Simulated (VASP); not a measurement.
# TiClO seen along its three axes

TiClO, orthorhombic, space group Pmmn (No. 59); a = 3.253 Å, b = 3.999 Å and c = 7.482 Å. This is the relaxed structure, by rev-vdW-DF2 in VASP.

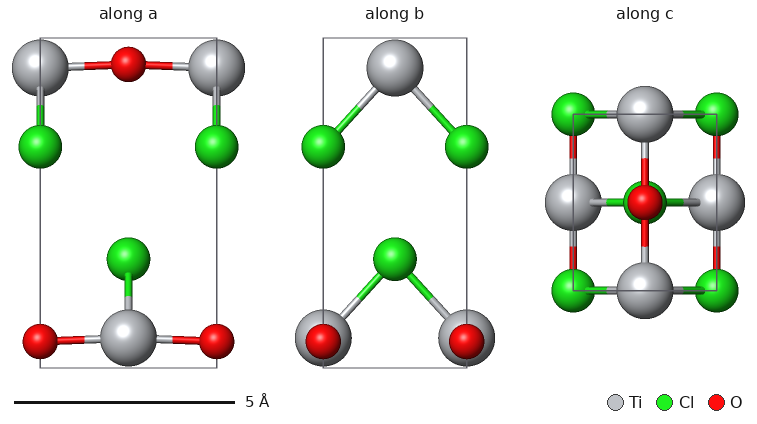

All three outlines are rectangles: b and c (4.00 by 7.48 Å) down a, a and c (3.25 by 7.48 Å) down b and a and b (3.25 by 4.00 Å) down c.

Atoms that lie behind one another merge in such a view: the 14 balls drawn show at 9 places down a, 8 places down b and 9 places down c.

The relaxed cell's volume is 5.4 % smaller than the measured one.

Cost of the run (VASP, cell relaxation, rev-vdW-DF2, TiClO, 6 atoms, k-mesh 7×6×3, cutoff 520 eV): 41 min of wall time on 4 MPI ranks of Intel Xeon Platinum 8488C (Sapphire Rapids), shared host.
